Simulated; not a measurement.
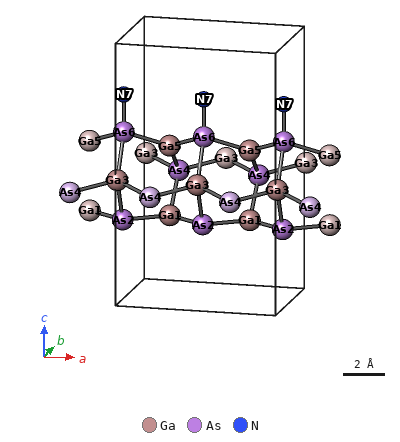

**Figure 1.** The starting structure (ball-and-stick view of the 2 × 1 repeat of the cell, with the vacuum cut short, seen slightly off an axis; neighbours outside the cell are drawn fainter; atoms are numbered from 1 in the order of the input). An atom can appear more than once, as a periodic image.

# Ga3As3N: geometry relaxation (part 1 of 3)

The run: geometry relaxation of Ga3As3N (slab, 7 atoms in the cell). Method and program: DFT PBE, scalar-relativistic, plane waves, PAW, PAW set soft_1, spin-polarised.

The structure derives from an entry of the Crystallography Open Database. The input holds or restrains some coordinates. Forces given for the steps count only the free coordinates. Figures and captions count atoms from 1; the log counts them from 0 in places.

What the program printed:
```
Engine: dft, aarch64-unknown-linux-gnu
Pseudopotentials: kind: paw
Pseudopotential: Ga, paw, valence charge 13, recommended cutoff 420 eV (normal), [file]
Pseudopotential: As, paw, valence charge 15, recommended cutoff 420 eV (normal), [file]
Pseudopotential: N, paw, valence charge 5, recommended cutoff 420 eV (normal), [file]
Functional definition: PBE
  parameter kappa = 0.804
  parameter beta = 0.06672455060314922
  exchange = pbe_x(kappa = kappa, mu = beta*pi^2/3)
  correlation = pbe_c(beta = beta)
Crystal: 7 atoms, lattice volume = 464.396 Å³
Basis set: ecut = 420 eV, 9113 PW (Γ), exchange–correlation on 60×80×270 points (8 copies of the dense FFT grid, shifted against one another)
Bands: 56, of which v1, the nominal top of the filled ones, is band 45 counted from 1 (44 counted from 0)
Symmetry: 2 space group operations
k-points: 12 of 35 (time reversal used)
Non-local potential: Ga, projectors of the file, l = 0: 2, l = 1: 2, l = 2: 3, l = 3: 1
Non-local potential: As, projectors of the file, l = 0: 2, l = 1: 2, l = 2: 3, l = 3: 1
Non-local potential: N, projectors of the file, l = 0: 2, l = 1: 2, l = 2: 1
PAW form: soft (Blöchl's): semilocal exchange-correlation on the pseudo side does not see the compensation charge
PAW one-centre angular grid: Ga, 590 points (default); XC on 64 Gauss nodes
PAW one-centre angular grid: As, 590 points (default); XC on 64 Gauss nodes
PAW one-centre angular grid: N, 110 points (default); XC on 64 Gauss nodes
Initial density: superposition of atomic densities (neutral atoms: chi_scale 0, normalization atom)
Starting moments: Σ|m| = 3 μB on 1 of 7 sites
Initial wavefunctions: pseudopotential atomic-orbital guess
Functional: x = pbe(κ = 0.804, μ = 0.2195149727645171), c = pbe(β = 0.06672455060314922)
SCF iter   1: F=—  HF=-26297.621518 eV  |F-HF|=—  |Δ(HF+E_count)|=         —  Δρ=3.12e-2 (↑1.31e-2 ↓3.12e-2)  dr2=9.76e0  dr2_m=1.43e0  M=1.057 μB ∫|m|=1.657 μB  β_m=0.30  ethr=3.10e-3  p=0.000 e·Å  D=4.74e-7 V/Å  ΔV_dip=-0.00 eV  dr2_dipole=1.98e0  V_vac-E_F(+/−)=5.68/5.68 eV  ⟨swp⟩=6.8  Hψ=5624  notcnv=0  defer=1
efield: sawtooth ramp at fractional position 0.8392 (placed from the atoms, in the widest stretch of the axis that holds none; the zero of the levels goes with the place), width 0.0400; the density the first Hamiltonian is built on has a dipole p = 0.000 e·Å; the dipole correction subtracts the counter field D = 4.74e-7 V/Å, which shifts the + side's vacuum level by -0.00 eV against the − side's; the planar-averaged density in the ramp window peaks in size at 2.1e-6 e/Å³
preconditioner: auto → Resta (q_TF=auto, 2.072 Å⁻¹)  ε∞=2.0  [insulator: Δε(μ)=0.050 eV  Ē_g=13.414 eV  σ=0.050 eV  W_gap=0.52  n_scr=72 (ndim 8)  ℏωp=13.2 eV  f_vac=0.597  D(μ)=2.41/eV (n_scr^D=6)  ε∞_Penn≈2.0  vacuum switching on, ρ_ref=1.3e-2 e/Å³]
spin=Collinear: Resta preconditioning applied to the charge; magnetization (m = ρ↑ − ρ↓) channel mixes plain (no charge-response kernel on spin).
SCF iter   2: F=—  HF=-26299.744220 eV  |F-HF|=—  |Δ(HF+E_count)|=    2.12e0  Δρ=3.43e-2 (↑3.43e-2 ↓1.09e-2)  dr2=5.34e1  dr2_m=8.99e-1  M=1.190 μB ∫|m|=1.706 μB  β_m=0.30  ethr=3.10e-3  p=-0.603 e·Å  D=-2.35e-1 V/Å  ΔV_dip=4.68 eV  dr2_dipole=2.31e1  V_vac-E_F(+/−)=8.38/3.70 eV  ⟨swp⟩=3.3  Hψ=2167  notcnv=0  defer=129  κ⁻¹=1.0e0(r=1)
preconditioner: auto → LDOS  [metal: Δε(μ)=0.005 eV  Ē_g=13.701 eV  σ=0.050 eV  W_gap=0.05  n_scr=72 (ndim 8)  ℏωp=13.2 eV  f_vac=0.602  D(μ)=3.99/eV (n_scr^D=12)]
spin=Collinear: LDOS preconditioning applied to the charge; magnetization (m = ρ↑ − ρ↓) channel mixes plain (no charge-response kernel on spin).
SCF iter   3: F=—  HF=-26297.392106 eV  |F-HF|=—  |Δ(HF+E_count)|=    2.35e0  Δρ=1.61e-2 (↑8.89e-3 ↓1.61e-2)  dr2=3.08e0  dr2_m=3.81e-1  M=1.069 μB ∫|m|=1.645 μB  β_m=0.30  ethr=3.10e-3  p=-0.147 e·Å  D=-5.73e-2 V/Å  ΔV_dip=1.14 eV  dr2_dipole=5.63e-1  V_vac-E_F(+/−)=6.13/4.99 eV  ⟨swp⟩=3.0  Hψ=2250  notcnv=0  defer=131  κ⁻¹=1.1e-3(r=2)
SCF iter   4: F=—  HF=-26297.427132 eV  |F-HF|=—  |Δ(HF+E_count)|=   3.50e-2  Δρ=9.61e-3 (↑9.61e-3 ↓7.59e-3)  dr2=4.94e0  dr2_m=8.52e-2  M=1.964 μB ∫|m|=2.157 μB  β_m=1.00  ethr=3.10e-3  p=-0.345 e·Å  D=-1.35e-1 V/Å  ΔV_dip=2.68 eV  dr2_dipole=1.85e0  V_vac-E_F(+/−)=6.73/4.05 eV  ⟨swp⟩=3.0  Hψ=1826  notcnv=0  defer=132  κ⁻¹=1.8e-4(r=3)
SCF iter   5: F=—  HF=-26297.181713 eV  |F-HF|=—  |Δ(HF+E_count)|=   2.45e-1  Δρ=3.63e-3 (↑3.63e-3 ↓3.26e-3)  dr2=6.86e-2  dr2_m=4.09e-2  M=1.661 μB ∫|m|=1.912 μB  β_m=0.30  ethr=3.10e-3  p=-0.212 e·Å  D=-8.26e-2 V/Å  ΔV_dip=1.64 eV  dr2_dipole=6.53e-3  V_vac-E_F(+/−)=6.05/4.40 eV  ⟨swp⟩=2.3  Hψ=1562  notcnv=0  defer=133  κ⁻¹=1.1e-4(r=4)
SCF iter   6: F=—  HF=-26297.238519 eV  |F-HF|=—  |Δ(HF+E_count)|=   5.68e-2  Δρ=6.65e-3 (↑2.16e-3 ↓6.65e-3)  dr2=7.21e-1  dr2_m=7.39e-2  M=1.326 μB ∫|m|=1.667 μB  β_m=1.04  ethr=7.71e-5  p=-0.202 e·Å  D=-7.87e-2 V/Å  ΔV_dip=1.57 eV  dr2_dipole=3.19e-1  V_vac-E_F(+/−)=5.96/4.39 eV  ⟨swp⟩=2.2  Hψ=1806  notcnv=0  defer=139
Mixer restart at iter 6: flushing history
spin-set hold released at iteration 6 (site moments contracting): the magnetisation degrees of freedom join the quasi-Newton model from the next iteration; the mixer history was flushed
SCF iter   7: F=—  HF=-26297.331670 eV  |F-HF|=—  |Δ(HF+E_count)|=   9.32e-2  Δρ=6.62e-3 (↑2.44e-3 ↓6.62e-3)  dr2=1.76e0  dr2_m=2.53e-2  M=1.054 μB ∫|m|=1.457 μB  β_m=0.61  ethr=7.71e-5  p=-0.214 e·Å  D=-8.35e-2 V/Å  ΔV_dip=1.66 eV  dr2_dipole=7.22e-1  V_vac-E_F(+/−)=6.10/4.44 eV  ⟨swp⟩=2.1  Hψ=1753  notcnv=0  defer=137
density mixer auto → msr1: a metal under ldos (density of states about μ 0.56 of a free-electron gas's, 72 screened modes)
SCF iter   8: F=—  HF=-26297.247941 eV  |F-HF|=—  |Δ(HF+E_count)|=   8.37e-2  Δρ=2.34e-3 (↑1.70e-3 ↓2.34e-3)  dr2=2.67e-1  dr2_m=2.52e-3  M=1.250 μB ∫|m|=1.558 μB  β_m=0.78  ethr=7.71e-5  p=-0.271 e·Å  D=-1.06e-1 V/Å  ΔV_dip=2.10 eV  dr2_dipole=9.94e-2  V_vac-E_F(+/−)=6.30/4.20 eV  ⟨swp⟩=2.4  Hψ=1696  notcnv=0  defer=135
SCF iter   9: F=—  HF=-26297.248083 eV  |F-HF|=—  |Δ(HF+E_count)|=   1.43e-4  Δρ=5.59e-4 (↑5.59e-4 ↓4.80e-4)  dr2=1.87e-3  dr2_m=8.21e-4  M=1.487 μB ∫|m|=1.722 μB  β_m=0.81  ethr=7.71e-5  p=-0.292 e·Å  D=-1.14e-1 V/Å  ΔV_dip=2.26 eV  dr2_dipole=6.29e-6  V_vac-E_F(+/−)=6.36/4.09 eV  ⟨swp⟩=2.0  Hψ=1563  notcnv=0  defer=138
SCF iter  10: F=—  HF=-26297.251305 eV  |F-HF|=—  |Δ(HF+E_count)|=   3.22e-3  Δρ=4.49e-4 (↑3.96e-4 ↓4.49e-4)  dr2=6.26e-3  dr2_m=5.34e-4  M=1.558 μB ∫|m|=1.779 μB  β_m=0.81  ethr=2.11e-6  p=-0.292 e·Å  D=-1.14e-1 V/Å  ΔV_dip=2.26 eV  dr2_dipole=2.65e-3  V_vac-E_F(+/−)=6.34/4.08 eV  ⟨swp⟩=2.1  Hψ=1798  notcnv=0  defer=137
SCF iter  11: F=—  HF=-26297.252546 eV  |F-HF|=—  |Δ(HF+E_count)|=   1.24e-3  Δρ=1.63e-4 (↑1.63e-4 ↓1.31e-4)  dr2=1.58e-4  dr2_m=5.58e-5  M=1.576 μB ∫|m|=1.795 μB  β_m=0.78  ethr=2.11e-6  p=-0.285 e·Å  D=-1.11e-1 V/Å  ΔV_dip=2.21 eV  dr2_dipole=1.49e-5  V_vac-E_F(+/−)=6.31/4.10 eV  ⟨swp⟩=2.0  Hψ=1701  notcnv=0  defer=137
SCF iter  12: F=—  HF=-26297.252824 eV  |F-HF|=—  |Δ(HF+E_count)|=   2.78e-4  Δρ=8.88e-5 (↑7.58e-5 ↓8.88e-5)  dr2=6.55e-5  dr2_m=1.42e-5  M=1.592 μB ∫|m|=1.808 μB  β_m=0.69  ethr=1.77e-7  p=-0.285 e·Å  D=-1.11e-1 V/Å  ΔV_dip=2.21 eV  dr2_dipole=1.49e-7  V_vac-E_F(+/−)=6.31/4.10 eV  ⟨swp⟩=2.2  Hψ=1924  notcnv=0  defer=137
SCF iter  13: F=—  HF=-26297.252869 eV  |F-HF|=—  |Δ(HF+E_count)|=   4.58e-5  Δρ=3.90e-5 (↑3.90e-5 ↓2.81e-5)  dr2=1.01e-5  dr2_m=3.80e-6  M=1.598 μB ∫|m|=1.814 μB  β_m=0.68  ethr=1.76e-8  p=-0.286 e·Å  D=-1.11e-1 V/Å  ΔV_dip=2.21 eV  dr2_dipole=2.51e-6  V_vac-E_F(+/−)=6.31/4.09 eV  ⟨swp⟩=20.0  Hψ=12431  notcnv=0
SCF iter  14: F=—  HF=-26297.252886 eV  |F-HF|=—  |Δ(HF+E_count)|=   1.69e-5  Δρ=1.74e-5 (↑1.74e-5 ↓1.74e-5)  dr2=3.79e-6  dr2_m=9.83e-7  M=1.601 μB ∫|m|=1.816 μB  β_m=0.72  ethr=1.14e-8  p=-0.285 e·Å  D=-1.11e-1 V/Å  ΔV_dip=2.21 eV  dr2_dipole=6.38e-7  V_vac-E_F(+/−)=6.31/4.09 eV  ⟨swp⟩=13.2  Hψ=12197  notcnv=0
SCF iter  15: F=-26297.252890 eV  HF=-26297.252891 eV  |F-HF|=3.93e-7  |Δ(HF+E_count)|=   4.32e-6  Δρ=6.69e-6 (↑4.45e-6 ↓6.69e-6)  dr2=9.54e-7  dr2_m=7.41e-8  M=1.602 μB ∫|m|=1.818 μB  ethr=4.26e-9  p=-0.285 e·Å  D=-1.11e-1 V/Å  ΔV_dip=2.21 eV  dr2_dipole=1.30e-9  V_vac-E_F(+/−)=6.31/4.09 eV  ⟨swp⟩=13.0  Hψ=11668  notcnv=0
SCF 1 converged in 15 iterations: F = -26297.252890 eV  dr2 = 9.54e-7
  greatest PAW one-centre occupation: 0.999 electrons in one spin orbital (limit 2), on the As atom at site 5 (counted from 0), in its partial waves of l = 2
relax step   1: F+E_penalty+E_count = -26297.25289028 eV  Δ(F+E_penalty+E_count) = +0.000e0 eV  max|allowed force component| = 1.959e0 eV/Å  Δτ_max = 0.0000 Å  (15 SCF iters, dr2 threshold 1.56e-5 eV, accepted)
Initial density: handed on by an earlier stage of this run
Starting moments: Σ|m| = 3 μB on 1 of 7 sites; this step starts from the density that it was given
Initial wavefunctions: those handed on with the density
iter 1 solved again at ethr=5.74e-4 eV; its pass at ethr=3.10e-3 eV (dr2=5.11e-1 eV) is discarded
```

Time and hardware: the PBE relaxation behind this (7 atoms in its input) took 2.3 min of wall time on 4 threads of Arm Neoverse V2, with a peak memory of 1.2 GiB. Launch command: `dft run input.yaml --threads 4 --pin off --max-ram 12288MiB --backend cpu --events-out ev --progress --plain --runs-dir out`. The host was shared, so the time is rough. The program was a development build.
